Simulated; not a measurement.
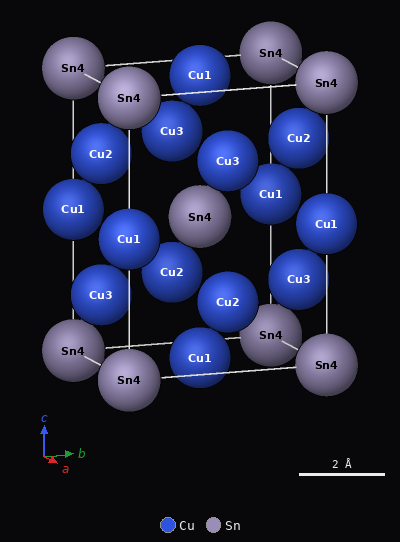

Figure 1. The structure as given in the input (spheres-only view of the cell 2 times as large as that of the calculation, set on its symmetry axes, seen slightly off an axis; atoms are numbered from 1 in the order of the input). An atom can appear more than once, as a periodic image.

## What a change does: single-point calculation on Cu$_{3}$Sn

System: Cu$_{3}$Sn (4 atoms in the cell).
Method of the first run: DFT PBE, scalar-relativistic, plane waves, PAW, PAW set soft_1, no spin polarisation.

The structure derives from a Materials Project entry. Text and figures count atoms from 1; the logs count them from 0 in places.

**The input, the first run**
```yaml
crystal:
  lattice:
    - [-0.462331955, 3.0822130336, 3.4212564673]
    - [3.0822130336, -0.462331955, 3.4212564673]
    - [2.6198810786, 2.6198810786, 0.0]
  atoms:
    - { symbol: Cu, position: [0.5, 0.5, 0.5] }
    - { symbol: Cu, position: [0.75, 0.75, 0.75] }
    - { symbol: Cu, position: [0.25, 0.25, 0.25] }
    - { symbol: Sn, position: [0.0, 0.0, 0.0] }
basis:
  ecutwfc: 520.0
kpoints:
  mp_grid: { grid: [12, 12, 12] }
hamiltonian:
  xc: pbe
  pseudopotentials: { kind: paw, paw: { folder: soft_1 } }
scf:
  occupations: { method: gaussian, width: 0.15 }
output:
  forces: true
  stress: true
  eigenvalues: true
```

Command:
```bash
dft run input.yaml --threads 2 --pin off --max-ram 4096MiB --backend cpu --events-out ev --progress --plain --runs-dir out
```

Hardware: 2 threads of Intel Xeon (Granite Rapids), 32 GiB of memory available, shared host.

**Output, shortened to warnings, some set-up lines, iterations and results (the first run)**
```
Basis set: ecut = 520 eV, 1715 PW (Γ), exchange–correlation on 72×72×60 points (8 copies of the dense FFT grid, shifted against one another)
Symmetry: 8 space group operations
k-points: 280 of 1728
Initial density: superposition of atomic densities (chi_scale 0.1, normalization cell, long waves kept (reshape's long-wave potential 0.00 eV rms))
[...]
SCF iter   1: F=—  HF=-25901.178751 eV  |F-HF|=—  |Δ(HF+E_count)|=         —  Δρ=1.94e-1  dr2=1.57e1  ethr=3.10e-3  ⟨swp⟩=6.7  Hψ=45968  notcnv=0  defer=17
SCF iter   2: F=—  HF=-25899.280974 eV  |F-HF|=—  |Δ(HF+E_count)|=    1.90e0  Δρ=5.54e-2  dr2=1.74e0  ethr=3.10e-3  ⟨swp⟩=2.1  Hψ=20821  notcnv=0  defer=548
SCF iter   3: F=—  HF=-25898.930756 eV  |F-HF|=—  |Δ(HF+E_count)|=   3.50e-1  Δρ=3.51e-2  dr2=7.36e-1  ethr=2.45e-3  ⟨swp⟩=2.0  Hψ=15457  notcnv=0  defer=542
SCF iter   4: F=—  HF=-25898.814272 eV  |F-HF|=—  |Δ(HF+E_count)|=   1.16e-1  Δρ=7.06e-3  dr2=4.07e-2  ethr=1.04e-3  ⟨swp⟩=2.0  Hψ=16926  notcnv=0  defer=543
SCF iter   5: F=—  HF=-25898.831878 eV  |F-HF|=—  |Δ(HF+E_count)|=   1.76e-2  Δρ=1.92e-3  dr2=1.17e-3  ethr=5.74e-5  ⟨swp⟩=2.0  Hψ=19852  notcnv=0  defer=540
SCF iter   6: F=—  HF=-25898.833004 eV  |F-HF|=—  |Δ(HF+E_count)|=   1.13e-3  Δρ=1.15e-3  dr2=5.73e-4  ethr=1.65e-6  ⟨swp⟩=2.0  Hψ=20875  notcnv=0  defer=540
SCF iter   7: F=—  HF=-25898.832899 eV  |F-HF|=—  |Δ(HF+E_count)|=   1.05e-4  Δρ=2.63e-4  dr2=3.42e-5  ethr=8.07e-7  ⟨swp⟩=2.0  Hψ=21033  notcnv=0  defer=540
SCF iter   8: F=—  HF=-25898.832902 eV  |F-HF|=—  |Δ(HF+E_count)|=   2.69e-6  Δρ=7.58e-5  dr2=4.52e-6  ethr=4.82e-8  ⟨swp⟩=2.0  Hψ=18872  notcnv=0  defer=540
SCF iter   9: F=—  HF=-25898.832902 eV  |F-HF|=—  |Δ(HF+E_count)|=   3.86e-7  Δρ=2.13e-5  dr2=2.96e-7  ethr=6.36e-9  ⟨swp⟩=2.0  Hψ=18002  notcnv=0  defer=540
SCF iter  10: F=-25898.832902 eV  HF=-25898.832902 eV  |F-HF|=1.25e-8  |Δ(HF+E_count)|=   7.35e-8  Δρ=5.63e-6  dr2=2.09e-8  ethr=1.41e-10  ⟨swp⟩=10.2  Hψ=53614  notcnv=0
SCF 1 converged in 10 iterations: F = -25898.832902 eV  dr2 = 2.09e-8
SCF converged after 10 iterations
Free energy (F): -25898.832902 eV
Harris-Foulkes:  -25898.832902 eV  (|F-HF|=1.25e-8)
Internal energy: -25898.819572 eV  (E = F + TS)
E sigma→0 (E₀):  -25898.826237 eV
Entropy (-TS):   -0.013331 eV (-3.333 meV/atom)
Fermi energy:    13.875608 eV
--- Per-component energies (eV) ---
  E_band       = -1293.044390
  E_kinetic    = 949.960009
  E_local      = -16023.619851  (includes V_loc(G=0)·N_el)
  E_nonlocal   = 2831.509511
  E_hartree    = 6932.224557
  E_xc         = -329.837068
  E_vxc        = -343.566631  (∫ρ·V_xc dr)
  E_paw        = -9827.439856  (= ΣΔE_a)
  E_vpaw       = -2571.786168  (= ΣTr[D̂ρ^β])
  E_aug_tail   = 0.001154  (compensation charges beyond the density's cutoff)
  E_ewald      = -10431.618027
  E_smearing   = -0.013331  (= −TS)
  E_closure    = -0.000000  (closes the sum)
  Σ components = -25898.832902   (vs F -25898.832902, Δ=0.00e0)
--- Forces (eV/Å), atoms counted from 1 ---
  atom   1  Cu     0.00000000     0.00000000     0.00000000
  atom   2  Cu     0.00000000    -0.00000000    -0.85654623
  atom   3  Cu    -0.00000000     0.00000000     0.85654623
  atom   4  Sn     0.00000000     0.00000000    -0.00000000
  max |Σ_I F_I| component: 2.52e-29 eV/Å
--- Stress (GPa, compression-positive) ---
       -1.461753       8.281265      -0.000000
        8.281265      -1.461753       0.000000
       -0.000000       0.000000       1.758911
  P = ⅓ Tr σ = -0.3882 GPa (-3.882 kbar)
```

For the second run the input was changed thus:
```diff
-    - [-0.462331955, 3.0822130336, 3.4212564673]
-    - [3.0822130336, -0.462331955, 3.4212564673]
+    - [-0.462331955, 3.0822130336, 2.9690958153]
+    - [3.0822130336, -0.462331955, 2.9690958153]
```

Predict how the results change.

With the same functional and potentials, the second run lies 134.7 meV per atom higher. The pressure goes from −0.39 to 20.80 GPa. The largest force goes from 0.857 to 1.355 eV/Å. The volume per atom goes from 15.89 to 13.79 Å³. The number of SCF iterations is the same. The plane waves at Γ go from 1715 to 1453. On the same kind of shared host the second run took about 0.67 times as long.

**Output, shortened to warnings, some set-up lines, iterations and results (the second run)**
```
Basis set: ecut = 520 eV, 1453 PW (Γ), exchange–correlation on 72×72×60 points (8 copies of the dense FFT grid, shifted against one another)
Symmetry: 8 space group operations
k-points: 280 of 1728
Initial density: superposition of atomic densities (chi_scale 0.1, normalization cell, long waves kept (reshape's long-wave potential 0.00 eV rms))
[...]
SCF iter   1: F=—  HF=-25900.924214 eV  |F-HF|=—  |Δ(HF+E_count)|=         —  Δρ=2.14e-1  dr2=1.60e1  ethr=3.10e-3  ⟨swp⟩=6.7  Hψ=44960  notcnv=0  defer=34
SCF iter   2: F=—  HF=-25898.783914 eV  |F-HF|=—  |Δ(HF+E_count)|=    2.14e0  Δρ=5.68e-2  dr2=1.54e0  ethr=3.10e-3  ⟨swp⟩=2.0  Hψ=24957  notcnv=0  defer=499
SCF iter   3: F=—  HF=-25898.392651 eV  |F-HF|=—  |Δ(HF+E_count)|=   3.91e-1  Δρ=3.91e-2  dr2=7.44e-1  ethr=2.16e-3  ⟨swp⟩=2.0  Hψ=15640  notcnv=0  defer=511
SCF iter   4: F=—  HF=-25898.266032 eV  |F-HF|=—  |Δ(HF+E_count)|=   1.27e-1  Δρ=8.03e-3  dr2=3.56e-2  ethr=1.05e-3  ⟨swp⟩=2.0  Hψ=17126  notcnv=0  defer=511
SCF iter   5: F=—  HF=-25898.295916 eV  |F-HF|=—  |Δ(HF+E_count)|=   2.99e-2  Δρ=5.44e-3  dr2=8.84e-3  ethr=5.01e-5  ⟨swp⟩=2.2  Hψ=22188  notcnv=0  defer=510
SCF iter   6: F=—  HF=-25898.293289 eV  |F-HF|=—  |Δ(HF+E_count)|=   2.63e-3  Δρ=1.18e-3  dr2=4.48e-4  ethr=1.25e-5  ⟨swp⟩=2.0  Hψ=20921  notcnv=0  defer=511
SCF iter   7: F=—  HF=-25898.294129 eV  |F-HF|=—  |Δ(HF+E_count)|=   8.40e-4  Δρ=4.06e-4  dr2=7.16e-5  ethr=6.31e-7  ⟨swp⟩=2.0  Hψ=21474  notcnv=0  defer=511
SCF iter   8: F=—  HF=-25898.294143 eV  |F-HF|=—  |Δ(HF+E_count)|=   1.38e-5  Δρ=7.95e-5  dr2=4.79e-6  ethr=1.01e-7  ⟨swp⟩=2.5  Hψ=16856  notcnv=0  defer=511
SCF iter   9: F=—  HF=-25898.294142 eV  |F-HF|=—  |Δ(HF+E_count)|=   4.11e-7  Δρ=2.33e-5  dr2=2.78e-7  ethr=6.74e-9  ⟨swp⟩=2.0  Hψ=17898  notcnv=0  defer=511
SCF iter  10: F=-25898.294142 eV  HF=-25898.294142 eV  |F-HF|=3.95e-8  |Δ(HF+E_count)|=   1.04e-7  Δρ=7.26e-6  dr2=4.09e-8  ethr=1.41e-10  ⟨swp⟩=9.7  Hψ=53788  notcnv=0
SCF 1 converged in 10 iterations: F = -25898.294142 eV  dr2 = 4.09e-8
SCF converged after 10 iterations
Free energy (F): -25898.294142 eV
Harris-Foulkes:  -25898.294142 eV  (|F-HF|=3.95e-8)
Internal energy: -25898.281336 eV  (E = F + TS)
E sigma→0 (E₀):  -25898.287739 eV
Entropy (-TS):   -0.012806 eV (-3.202 meV/atom)
Fermi energy:    16.571956 eV
--- Per-component energies (eV) ---
  E_band       = -1127.665421
  E_kinetic    = 961.554918
  E_local      = -15259.127791  (includes V_loc(G=0)·N_el)
  E_nonlocal   = 2826.890456
  E_hartree    = 6630.419931
  E_xc         = -335.165430
  E_vxc        = -350.798158  (∫ρ·V_xc dr)
  E_paw        = -9824.806759  (= ΣΔE_a)
  E_vpaw       = -2567.033339  (= ΣTr[D̂ρ^β])
  E_aug_tail   = 0.001160  (compensation charges beyond the density's cutoff)
  E_ewald      = -10898.047821
  E_smearing   = -0.012806  (= −TS)
  E_closure    = 0.000000  (closes the sum)
  Σ components = -25898.294142   (vs F -25898.294142, Δ=0.00e0)
--- Forces (eV/Å), atoms counted from 1 ---
  atom   1  Cu     0.00000000     0.00000000     0.00000000
  atom   2  Cu     0.00000000     0.00000000    -1.35527451
  atom   3  Cu    -0.00000000    -0.00000000     1.35527451
  atom   4  Sn     0.00000000     0.00000000    -0.00000000
  max |Σ_I F_I| component: 2.22e-16 eV/Å
--- Stress (GPa, compression-positive) ---
       20.477582      21.590405      -0.000000
       21.590405      20.477582      -0.000000
       -0.000000      -0.000000      21.433749
  P = ⅓ Tr σ = 20.7963 GPa (207.963 kbar)
```

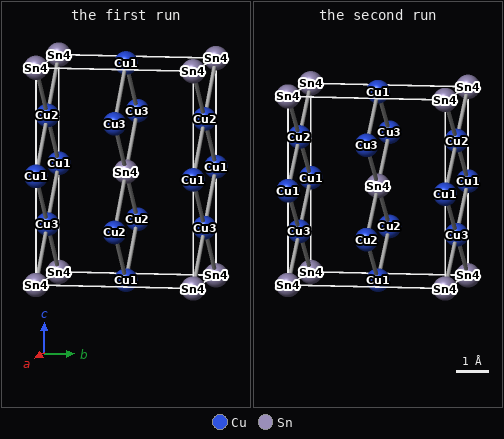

Figure 2. The two input geometries at one scale (ball-and-stick view of the cell 2 times as large as that of the calculation, set on its symmetry axes, seen slightly off an axis). No atom moves by more than 0.005 Å relative to the cell. The volume changes by −13.2 %, with a stays at 3.705 Å, b stays at 5.013 Å, c 6.843 → 5.938 Å (−13.2 %). Among the contacts that change: Cu2–Sn4 2.522 → 2.374 Å, Cu1–Cu2 2.522 → 2.374 Å.

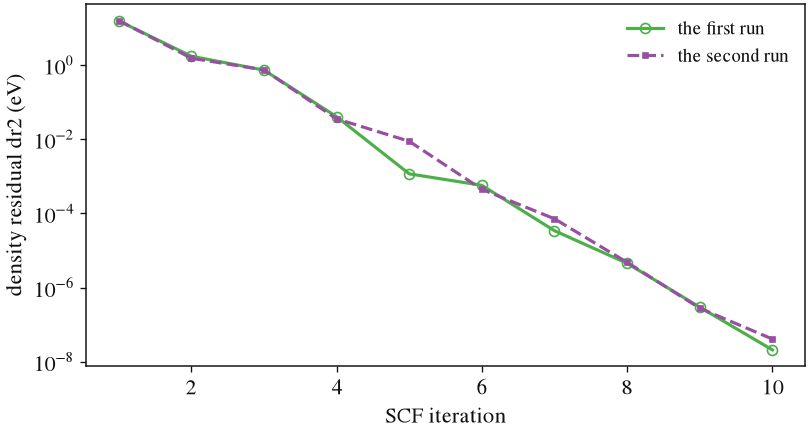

Figure 3. Convergence of the two runs: density residual dr2 against the SCF iteration. The first run takes 10 iterations in all, and the second run takes 10.

**The two runs side by side**

| quantity | the first run | the second run |
| --- | --- | --- |
| outcome | converged | converged |
| free energy per atom (eV) | −6474.7082 | −6474.5735 |
| energy per atom, smearing taken to zero (eV) | −6474.7066 | −6474.5719 |
| gap on the mesh (eV) | 0.00 | 0.00 |
| pressure (GPa) | −0.39 | 20.80 |
| volume per atom (Å³) | 15.89 | 13.79 |
| largest force (eV/Å) | 0.857 | 1.355 |
| SCF iterations | 10 | 10 |
| irreducible k-points | 280 | 280 |
| plane waves at Γ | 1715 | 1453 |
| wall time (shared host) | 22 s | 15 s |

For the second run: The cell is under a pressure of 21 GPa at this level, so it is not at its equilibrium volume.
